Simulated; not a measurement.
# Relaxation around a Na interstitial in BP

A Na interstitial in BP, a crystal with space group F4̄3m: neutral, in a supercell of 55 atoms whose total spin moment was set to 1 μB. The atoms were relaxed with r²SCAN.

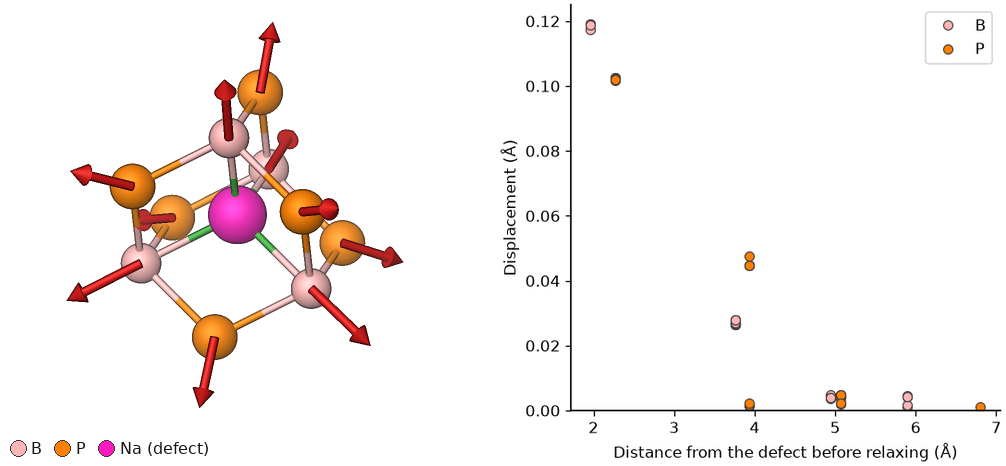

Left: the surroundings of the defect before relaxing, with arrows 13 times as long as the displacements. Right: how far each other atom moves.

The nearest neighbours of the Na atom are four B. Their distance from it grows from 1.96 to 2.08 Å on average. The largest displacement of another atom is 0.12 Å; beyond 4.8 Å, half the shortest distance between a defect and its periodic image, no atom moves by more than 0.01 Å.

The run (relaxation of atoms, r2SCAN, spin-polarised, NaB27P27, 55 atoms, k-mesh 2×2×2, cutoff 500 eV) took 6.3 min on 4 threads of Arm Neoverse V2, shared host.
